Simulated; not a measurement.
# H₂Br (doublet): correlated methods under varied settings at distance Br1–H2 along a hydrogen transfer = 1.421 Å

Aim: run H₂Br (doublet) at one geometry under a spread of methods and options, and see what each costs and gives.

Computed with an electronic-structure code, Gaussian basis. Level: the settings change from run to run.

14 further runs of the same task are left out: 1 that didn't finish, 13 set aside as unsound or not needed.

**1. The system**

The geometry derives from fragments relaxed apart (PBE0/def2-TZVP) and kept rigid, so it is no stationary point. A hydrogen atom is moved between rigid fragments. No spin-orbit coupling is included. The filled d shell of Br may be among the frozen orbitals whatever the setting's name suggests; the logs give the count.

3 atoms, charge 0, spin multiplicity 2.

Atoms are counted from 1 here; the program's logs count them from 0.

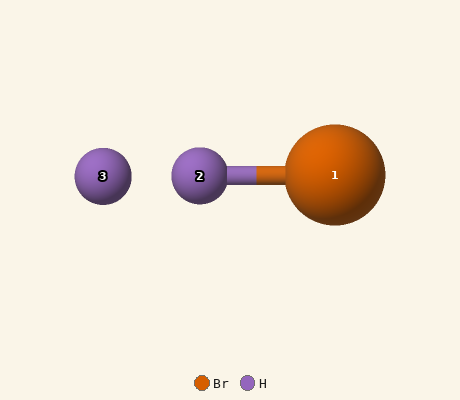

The geometry (bromine orange, hydrogen purple); atoms are numbered from 1 in the order of the file.

Coordinates:

```xyz
3
charge 0, multiplicity 2
Br    0.0000    0.0000   -1.2869
H     0.0000    0.0000    0.1337
H     0.0000    0.0000    1.1531
```

**2. MP2 on ROHF/aug-cc-pVDZ**

Contents of in.yaml:

```yaml
crystal:
  periodic: [false, false, false]
  atoms:
    - {symbol: Br, position_ang: [0.000000, 0.000000, -1.286867]}
    - {symbol: H, position_ang: [0.000000, 0.000000, 0.133733]}
    - {symbol: H, position_ang: [0.000000, 0.000000, 1.153133]}
basis:
  gaussian: {orbitals: aug-cc-pVDZ, point_charges: [{charge: -0.50, position_ang: [4.116, 0.721, -0.573]}]}
magnetization: {spin_polarized: false, initial_magnetization: 1}
correlation: {method: mp2, electrons: outside_noble_gas}
output: {forces: true}
```

Command:

```bash
dft run in.yaml --threads 1 --pin off --events-out ev --progress --plain --max-ram 2393MiB
```

Log:

```text
Functional definition: HF
  name "HF"
  cite "Fock, Z. Phys. 61, 126 (1930) doi:10.1007/BF01340294"
  parent pbe
  exchange = exact_x
  correlation = 0
563 factors; integrals over basis functions are off by at most 4.3e-4 eV
mean field evaluation 1: about -70026.4569 eV, gradient 8.5e0 eV
mean field evaluation 2: about -70026.4574 eV, gradient 8.5e0 eV
mean field evaluation 4: about -70026.9952 eV, gradient 1.7e0 eV
mean field evaluation 8: about -70027.0479 eV, gradient 1.5e-3 eV
mean field evaluation 16: about -70024.2745 eV, gradient 2.7e0 eV
mean field -70027.04785902 eV, -2573.4465427812 hartree, gradient 2.7e-6 eV, S^2 0.750000; 3 other end points of the search recorded, 0 dependent functions left out
mean field evaluation 32: about -70027.0544 eV, gradient 3.1e0 eV
14 core orbitals not correlated: weight in the atoms' cores, before any rotation towards them, 1.000 or more for the frozen orbitals, at most 0.000 for the correlated occupied ones
reference -70027.04785902 eV, -2573.4465427812 hartree; 5, 4 occupied and 35, 36 virtual orbitals, 563 factors
second order -3.95759891 eV of doubles, -0.07619221 eV of singles
the calculation of the forces begins
Total energy: -70031.08165015 eV, -2573.5947818708 hartree
Atom 0 at     0.000000     0.000000    -1.286867 Å, force    -0.057864    -0.010136    -2.672548 eV/Å
Atom 1 at     0.000000     0.000000     0.133733 Å, force     0.040791     0.007145     2.002215 eV/Å
Atom 2 at     0.000000     0.000000     1.153133 Å, force     0.017967     0.003147     0.645759 eV/Å
Dipole moment:     0.090566     0.015864     0.223125 e Å
```

Run time: 1.6 s. Hardware: 1 thread of Arm Neoverse V2, shared host.

**3. NEVPT2(7,5)/6-31G**

Contents of in.yaml:

```yaml
crystal:
  periodic: [false, false, false]
  atoms:
    - {symbol: Br, position_ang: [0.000000, 0.000000, -1.286867]}
    - {symbol: H, position_ang: [0.000000, 0.000000, 0.133733]}
    - {symbol: H, position_ang: [0.000000, 0.000000, 1.153133]}
basis:
  gaussian: {orbitals: 6-31G}
magnetization: {spin_polarized: false, initial_magnetization: 1}
hamiltonian: {pseudopotentials: {relativity: scalar}}
correlation: {method: sc_nevpt2, electrons: outside_noble_gas, active_space: {window: {electrons: 7, orbitals: 5}}}
accuracy: high
scf: {lower_state_search: full}
output: {forces: true}
```

Launched as before.

Log:

```text
Functional definition: HF
  name "HF"
  cite "Fock, Z. Phys. 61, 126 (1930) doi:10.1007/BF01340294"
  parent pbe
  exchange = exact_x
  correlation = 0
487 factors; integrals over basis functions are off by at most 4.4e-9 eV
mean field evaluation 1: about -70699.7103 eV, gradient 1.3e1 eV
mean field evaluation 2: about -70699.7160 eV, gradient 1.3e1 eV
mean field evaluation 4: about -70700.2968 eV, gradient 1.7e0 eV
mean field evaluation 8: about -70700.3312 eV, gradient 6.6e-3 eV
mean field evaluation 16: about -70697.7201 eV, gradient 1.4e-2 eV
mean field evaluation 32: about -70697.7185 eV, gradient 1.0e-5 eV
mean field evaluation 64: about -70700.3312 eV, gradient 4.2e-4 eV
mean field -70700.33118371 eV, -2598.1892485958 hartree, gradient 7.4e-8 eV, S^2 0.750000; 6 other end points of the search recorded, 0 dependent functions left out
reference -70700.33118371 eV, -2598.1892485958 hartree; 19, 18 occupied and 14, 15 virtual orbitals, 487 factors
state -70701.00346801 eV, -2598.2139545880 hartree
state -70701.00346801 eV, -2598.2139545880 hartree; corrected -70701.91760659 eV, -2598.2475485613 hartree
the calculation of the forces begins
Total energy: -70701.91760659 eV, -2598.2475485613 hartree
Relativity: scalar
Atom 0 at     0.000000     0.000000    -1.286867 Å, force     0.000000    -0.000000    -3.719208 eV/Å
Atom 1 at     0.000000     0.000000     0.133733 Å, force    -0.000000     0.000000     3.095768 eV/Å
Atom 2 at     0.000000     0.000000     1.153133 Å, force     0.000000    -0.000000     0.623440 eV/Å
Dipole moment:    -0.000000    -0.000000     0.273657 e Å
```

Wall time 2.1 s (1 thread of Arm Neoverse V2, shared host).

From the report: 28 determinants; active occupations 2.00, 2.00, 1.97, 1.00, 0.03.

**4. CCSDT(Q) on ROHF/cc-pVDZ**

Contents of in.yaml:

```yaml
crystal:
  periodic: [false, false, false]
  atoms:
    - {symbol: Br, position_ang: [0.000000, 0.000000, -1.286867]}
    - {symbol: H, position_ang: [0.000000, 0.000000, 0.133733]}
    - {symbol: H, position_ang: [0.000000, 0.000000, 1.153133]}
basis:
  gaussian: {orbitals: cc-pVDZ}
magnetization: {spin_polarized: false, initial_magnetization: 1}
correlation: {method: ccsdt_q, electrons: outside_noble_gas, diis_vectors: 12}
```

Same command.

Log:

```text
Functional definition: HF
  name "HF"
  cite "Fock, Z. Phys. 61, 126 (1930) doi:10.1007/BF01340294"
  parent pbe
  exchange = exact_x
  correlation = 0
657 factors; integrals over basis functions are off by at most 2.3e-7 eV
mean field evaluation 1: about -70026.3644 eV, gradient 9.0e0 eV
mean field evaluation 2: about -70026.3708 eV, gradient 9.0e0 eV
mean field evaluation 4: about -70026.8917 eV, gradient 1.5e0 eV
mean field evaluation 8: about -70026.9374 eV, gradient 2.1e-1 eV
mean field evaluation 16: about -70026.9207 eV, gradient 6.2e-1 eV
mean field evaluation 32: about -70026.5808 eV, gradient 5.7e0 eV
mean field evaluation 64: about -70024.2019 eV, gradient 6.2e-1 eV
mean field evaluation 96: about -70024.1920 eV, gradient 6.6e-2 eV
mean field -70026.93823078 eV, -2573.4425140177 hartree, gradient 3.3e-6 eV, S^2 0.750000; 3 other end points of the search recorded, 0 dependent functions left out
determinant -70026.93823078 eV, -2573.4425140177 hartree, with singles and doubles -70031.19925991 eV, -2573.5991039499 hartree
determinant -70024.20260879 eV, -2573.3419817639 hartree, with singles and doubles -70028.49727852 eV, -2573.4998079653 hartree
14 core orbitals not correlated: weight in the atoms' cores, before any rotation towards them, 1.000 or more for the frozen orbitals, at most 0.000 for the correlated occupied ones
reference -70026.93823078 eV, -2573.4425140177 hartree; 5, 4 occupied and 18, 19 virtual orbitals, 657 factors
second order -3.69171407 eV of doubles, -0.07821512 eV of singles
cycle   1  -4.12228553 eV  change   -3.5e-1 eV  update   4.8e-2
cycle   2  -4.31417483 eV  change   -1.9e-1 eV  update   2.3e-2
cycle   3  -4.33854168 eV  change   -2.4e-2 eV  update   1.2e-2
cycle   4  -4.33583711 eV  change    2.7e-3 eV  update   5.8e-3
cycle   5  -4.33868767 eV  change   -2.9e-3 eV  update   1.9e-3
cycle   6  -4.33849966 eV  change    1.9e-4 eV  update   5.7e-4
cycle   7  -4.33853652 eV  change   -3.7e-5 eV  update   1.7e-4
cycle   8  -4.33860097 eV  change   -6.4e-5 eV  update   6.6e-5
cycle   9  -4.33860549 eV  change   -4.5e-6 eV  update   2.4e-5
cycle  10  -4.33860414 eV  change    1.3e-6 eV  update   7.4e-6
cycle  11  -4.33860619 eV  change   -2.0e-6 eV  update   2.4e-6
cycle  12  -4.33860749 eV  change   -1.3e-6 eV  update   6.9e-7
cycle  13  -4.33860734 eV  change    1.5e-7 eV  update   1.9e-7
perturbative correction -0.00657123 eV, -0.0002414882 hartree
Total energy: -70031.28340935 eV, -2573.6021963848 hartree
```

Wall time 4 s (1 thread of Arm Neoverse V2, shared host).

From the report: correlation -4.3452 eV; T1 0.025; largest double amplitude 0.07.

**5. BCCD(T) on UHF/def2-SVP**

Contents of in.yaml:

```yaml
crystal:
  periodic: [false, false, false]
  atoms:
    - {symbol: Br, position_ang: [0.000000, 0.000000, -1.286867]}
    - {symbol: H, position_ang: [0.000000, 0.000000, 0.133733]}
    - {symbol: H, position_ang: [0.000000, 0.000000, 1.153133]}
basis:
  gaussian: {orbitals: def2-SVP}
magnetization: {spin_polarized: true, initial_magnetization: 1}
correlation: {method: bccd_t, electrons: all, diis_vectors: 2}
accuracy: high
output: {forces: true}
```

Same command.

Log:

```text
Functional definition: HF
  name "HF"
  cite "Fock, Z. Phys. 61, 126 (1930) doi:10.1007/BF01340294"
  parent pbe
  exchange = exact_x
  correlation = 0
668 factors; integrals over basis functions are off by at most 4.7e-9 eV
mean field evaluation 1: about -70018.5967 eV, gradient 7.8e0 eV
mean field evaluation 2: about -70018.6144 eV, gradient 7.8e0 eV
mean field evaluation 4: about -70019.2940 eV, gradient 1.6e0 eV
mean field evaluation 8: about -70019.3329 eV, gradient 2.0e-1 eV
mean field evaluation 16: about -70019.3339 eV, gradient 1.5e-8 eV
mean field evaluation 32: about -70016.5219 eV, gradient 2.2e-1 eV
mean field evaluation 64: about -70016.5243 eV, gradient 1.3e-3 eV
mean field -70019.33385247 eV, -2573.1630582691 hartree, gradient 1.6e-8 eV, S^2 0.773778; 1 other end points of the search recorded, 0 dependent functions left out
determinant -70019.33385247 eV, -2573.1630582691 hartree, with singles and doubles -70027.16740762 eV, -2573.4509361113 hartree
determinant -70016.52431653 eV, -2573.0598097277 hartree, with singles and doubles -70024.43763388 eV, -2573.3506187766 hartree
reference -70019.33385247 eV, -2573.1630582691 hartree; 19, 18 occupied and 23, 24 virtual orbitals, 668 factors
second order -7.70136036 eV of doubles, -0.00000000 eV of singles
cycle   1  -7.82524010 eV  change    8.3e-3 eV  update   3.6e-3
cycle   2  -7.82184912 eV  change    3.4e-3 eV  update   1.1e-3
cycle   3  -7.82291033 eV  change   -1.1e-3 eV  update   5.5e-4
cycle   4  -7.82261345 eV  change    3.0e-4 eV  update   2.2e-4
cycle   5  -7.82287959 eV  change   -2.7e-4 eV  update   1.1e-4
cycle   6  -7.82280106 eV  change    7.9e-5 eV  update   4.6e-5
cycle   7  -7.82285217 eV  change   -5.1e-5 eV  update   1.4e-5
cycle   8  -7.82283968 eV  change    1.2e-5 eV  update   6.9e-6
cycle   9  -7.82284237 eV  change   -2.7e-6 eV  update   3.3e-6
cycle  10  -7.82283934 eV  change    3.0e-6 eV  update   1.9e-6
cycle  11  -7.82284050 eV  change   -1.2e-6 eV  update   9.9e-7
cycle  12  -7.82283921 eV  change    1.3e-6 eV  update   3.2e-7
cycle  13  -7.82283940 eV  change   -1.9e-7 eV  update   1.8e-7
cycle  14  -7.82283931 eV  change    8.6e-8 eV  update   9.4e-8
cycle  15  -7.82283938 eV  change   -6.5e-8 eV  update   4.7e-8
cycle  16  -7.82283937 eV  change    7.8e-9 eV  update   2.6e-8
cycle  17  -7.82283939 eV  change   -2.3e-8 eV  update   2.0e-8
cycle  18  -7.82283913 eV  change    2.7e-7 eV  update   4.8e-8
cycle  19  -7.82283913 eV  change   -7.9e-9 eV  update   1.3e-8
cycle  20  -7.82283912 eV  change    1.4e-8 eV  update   4.7e-9
cycle  21  -7.82283913 eV  change   -6.0e-9 eV  update   2.6e-9
cycle  22  -7.82283912 eV  change    2.1e-9 eV  update   1.3e-9
perturbative correction -0.17852818 eV, -0.0065607895 hartree
the calculation of the forces begins
Total energy: -70027.33521977 eV, -2573.4571030939 hartree
Atom 0 at     0.000000     0.000000    -1.286867 Å, force    -0.000000     0.000000    -2.595541 eV/Å
Atom 1 at     0.000000     0.000000     0.133733 Å, force    -0.000000     0.000000     1.965388 eV/Å
Atom 2 at     0.000000     0.000000     1.153133 Å, force     0.000000    -0.000000     0.630154 eV/Å
Dipole moment:    -0.000000     0.000000     0.226908 e Å
```

It took 40 s on 1 thread of Arm Neoverse V2, shared host; peak memory 0.45 GiB.

From the report: ⟨S²⟩ of the determinant 0.774 (pure doublet: 0.75); correlation -8.0014 eV; largest double amplitude 0.06.

**6. All runs side by side**

```
                                          level         correlated  functions  energy (eV)   time
MP2 on ROHF/aug-cc-pVDZ (beside a point charge)  outside noble gas         54  -70031.0817  1.6 s
             NEVPT2(7,5)/6-31G (relativity set)  outside noble gas         33  -70701.9176  2.1 s
                       CCSDT(Q) on ROHF/cc-pVDZ  outside noble gas         37  -70031.2834    4 s
                        BCCD(T) on UHF/def2-SVP                all         42  -70027.3352   40 s
```

**7. Results**

```
quantity                                                   value
    runs                                                       4
quickest  MP2 on ROHF/aug-cc-pVDZ (beside a point charge), 1.6 s
 slowest                           BCCD(T) on UHF/def2-SVP, 40 s
```

**Reading.** Total energies in different bases, with other cores or another treatment of relativity can't be set against each other. BCCD(T) on UHF/def2-SVP took 25 times as long as MP2 on ROHF/aug-cc-pVDZ (beside a point charge); the jobs differ in more than the method.
